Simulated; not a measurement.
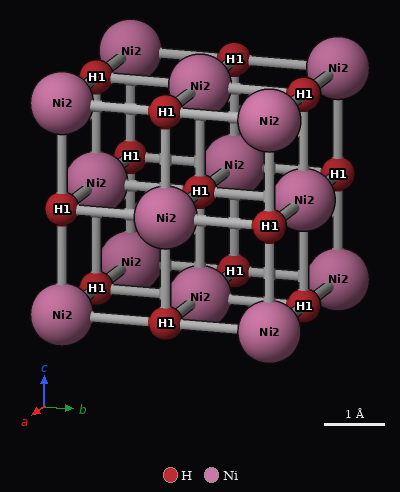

**Figure 1.** The input geometry (ball-and-stick view of the cell 4 times as large as that of the calculation, set on its symmetry axes, seen slightly off an axis; atoms are numbered from 1 in the order of the input). An atom can appear more than once, as a periodic image.

**Single-point calculation of NiH**

System: NiH (2 atoms in the cell).
Method: DFT, PBE, plane waves, PAW, no spin polarisation.

The structure derives from a Materials Project entry. Figures and captions count atoms from 1; the log counts them from 0 in places.

## The input
```yaml
crystal:
  lattice:
    - [0.0, 1.8386694855, 1.8386694855]
    - [1.8386694855, 0.0, 1.8386694855]
    - [1.8386694855, 1.8386694855, 0.0]
  atoms:
    - { symbol: H, position: [0.5, 0.5, 0.5] }
    - { symbol: Ni, position: [0.0, 0.0, 0.0] }
basis:
  ecutwfc: 420
  ecutrho_ratio: 4
kpoints:
  mp_grid: { grid: [16, 16, 16] }
hamiltonian:
  xc: pbe
scf:
  occupations: { method: gaussian, width: 0.05 }
  lower_state_search: standard
output:
  forces: true
  stress: true
```

Launched with:
```bash
dft run input.yaml --threads 4 --pin off --max-ram 9216MiB --backend cpu --events-out ev --progress --plain --runs-dir out
```

## Output
```
Engine: dft, aarch64-unknown-linux-gnu
Pseudopotentials: kind: paw
Pseudopotential: H, paw, valence charge 1, recommended cutoff 420 eV (normal), H.paw
Pseudopotential: Ni, paw, valence charge 18, recommended cutoff 420 eV (normal), Ni.paw
Functional definition: PBE
  parameter kappa = 0.804
  parameter beta = 0.06672455060314922
  exchange = pbe_x(kappa = kappa, mu = beta*pi^2/3)
  correlation = pbe_c(beta = beta)
Crystal: 2 atoms, lattice volume = 12.432 Å³
Basis set: ecut = 420 eV, 259 PW (Γ), exchange–correlation on 36×36×36 points (8 copies of the dense FFT grid, shifted against one another)
Bands: 14, of which v1, the nominal top of the filled ones, is band 10 counted from 1 (9 counted from 0)
Symmetry: 48 space group operations
Space group: Fm-3m (ITA 225), of the structure as read, at distance tolerance 2.3e-5 Å
k-points: 145 of 4096
Non-local potential: H, projectors of the file, l = 0: 2, l = 1: 1
Non-local potential: Ni, projectors of the file, l = 0: 3, l = 1: 2, l = 2: 3, l = 3: 1
PAW form: soft (Blöchl's): semilocal exchange-correlation on the pseudo side does not see the compensation charge
PAW one-centre angular grid: H, 110 points (default); XC on 64 Gauss nodes
PAW one-centre angular grid: Ni, 590 points (default); XC on 64 Gauss nodes
Initial density: superposition of atomic densities (neutral atoms: chi_scale 0, normalization atom), corrected by the library's trained network
Initial wavefunctions: pseudopotential atomic-orbital guess
Functional: x = pbe(κ = 0.804, μ = 0.2195149727645171), c = pbe(β = 0.06672455060314922)
SCF iter   1: F=—  HF=-5855.647363 eV  |F-HF|=—  |Δ(HF+E_count)|=         —  Δρ=5.16e-3  dr2=1.89e-3  ethr=1.77e-3  ⟨swp⟩=5.5  Hψ=10235  notcnv=0
preconditioner: auto → none  [metal: Δε(μ)=0.027 eV  Ē_g=14.391 eV  σ=0.050 eV  W_gap=0.29  n_scr=0 (ndim 8)  ℏωp=34.9 eV  f_vac=0.000  D(μ)=0.91/eV (n_scr^D=14)]
SCF iter   2: F=—  HF=-5855.647552 eV  |F-HF|=—  |Δ(HF+E_count)|=   1.89e-4  Δρ=1.65e-3  dr2=1.16e-4  ethr=9.97e-6  ⟨swp⟩=1.5  Hψ=3636  notcnv=0
SCF iter   3: F=—  HF=-5855.647690 eV  |F-HF|=—  |Δ(HF+E_count)|=   1.38e-4  Δρ=6.17e-4  dr2=2.31e-5  ethr=6.10e-7  ⟨swp⟩=2.0  Hψ=3021  notcnv=0
SCF iter   4: F=—  HF=-5855.647697 eV  |F-HF|=—  |Δ(HF+E_count)|=   7.05e-6  Δρ=5.74e-5  dr2=7.37e-8  ethr=1.22e-7  ⟨swp⟩=2.2  Hψ=2886  notcnv=0
iter 5 did not close the SCF: its close was put off for the readings that it lacked (scf_convergence_deferred on its scf_iter line)
SCF iter   5: F=-5855.647697 eV  HF=-5855.647697 eV  |F-HF|=5.58e-8  |Δ(HF+E_count)|=   2.93e-7  Δρ=2.80e-5  dr2=4.69e-8  ethr=3.88e-10  ⟨swp⟩=2.0  Hψ=3383  notcnv=0
SCF iter   6: F=-5855.647697 eV  HF=-5855.647697 eV  |F-HF|=1.30e-9  |Δ(HF+E_count)|=   1.09e-8  Δρ=4.28e-6  dr2=1.05e-9  ethr=2.47e-10  ⟨swp⟩=3.1  Hψ=7098  notcnv=0
SCF 1 converged in 6 iterations: F = -5855.647697 eV  dr2 = 1.05e-9
  greatest PAW one-centre occupation: 1.001 electrons in one spin orbital (limit 2), on the Ni atom at site 1 (counted from 0), in its partial waves of l = 1
SCF converged after 6 iterations
Free energy (F): -5855.647697 eV
Harris-Foulkes:  -5855.647697 eV  (|F-HF|=1.30e-9)
Internal energy: -5855.646562 eV  (E = F + TS)
E sigma→0 (E₀):  -5855.647130 eV
Entropy (-TS):   -0.001135 eV (-0.568 meV/atom)
Fermi energy:    17.477302 eV
--- Per-component energies (eV) ---
  E_band       = -289.149976
  E_kinetic    = 299.101410
  E_local      = -3572.786286  (includes V_loc(G=0)·N_el)
  E_nonlocal   = 642.322171
  E_hartree    = 1499.257506
  E_xc         = -94.464134
  E_vxc        = -121.969224  (∫ρ·V_xc dr)
  E_paw        = -1634.855666  (= ΣΔE_a)
  E_vpaw       = -534.334832  (= ΣTr[D̂ρ^β])
  E_aug_tail   = -0.000738  (compensation charges beyond the density's cutoff)
  E_ewald      = -2994.220826
  E_smearing   = -0.001135  (= −TS)
  E_closure    = -0.000000  (closes the sum)
  Σ components = -5855.647697   (vs F -5855.647697, Δ=0.00e0)
--- Forces (eV/Å), atoms counted from 1 ---
  atom   1  H      0.00000000    -0.00000000     0.00000000
  atom   2  Ni    -0.00000000     0.00000000    -0.00000000
  max |Σ_I F_I| component: 1.15e-31 eV/Å
--- Stress (GPa, compression-positive) ---
        7.813611       0.000000      -0.000000
        0.000000       7.813611      -0.000000
       -0.000000       0.000000       7.813611
  P = ⅓ Tr σ = 7.8136 GPa (78.136 kbar)
```

## Summary

```csv
quantity,value
outcome,converged
space group (tolerance 0.01 Å),Fm-3m (225)
electrons treated,19
free energy,−5855.6477 eV
Fermi energy,17.477 eV
pressure,7.81 GPa
largest force (length of the vector),under 0.001 eV/Å
hardware,"4 threads of Arm Neoverse V1, 24 GiB of memory available, shared host"
wall time,0.62 s (CPU time 1.9 s)
peak memory,0.29 GiB
```

## Remarks

Settings chosen away from the usual ones: scf.lower_state_search = "standard". The run has no spin polarisation, so a magnetic state may lie lower. The cell is under a pressure of 7.8 GPa at this level, so it is not at its equilibrium volume.
